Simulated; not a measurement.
# The crystal structure of IrP₂

IrP₂, monoclinic, space group P2₁/c (No. 14), a = 5.736 Å, b = 5.784 Å, c = 5.848 Å and β = 111.5°. Cell and atoms were relaxed with PBEsol.

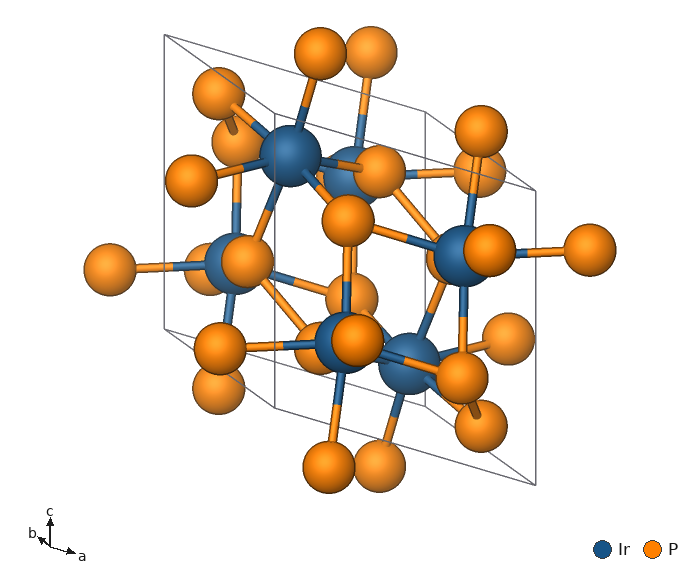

The frame is the conventional cell. Atoms beyond the cell are drawn where they complete the neighbours of those inside.

Each Ir has six P neighbours, 2.32–2.40 Å away, at the corners of a distorted octahedron. The IrP₆ octahedra share edges and corners with one another. Each P is bound to three Ir and one P. Taken together, the bonds run through the whole crystal in three dimensions.

With 4 formula units in a cell of 180.5 Å³ the density is 9.35 g/cm³. Whether IrP₂ takes this structure at room conditions isn't tested here.

Cost of the run (cell relaxation, PBEsol, P2Ir, 12 atoms, k-mesh 4×4×4, cutoff 420 eV): 20 s of wall time on 4 threads of Intel Xeon 6975P-C (Granite Rapids), shared host.
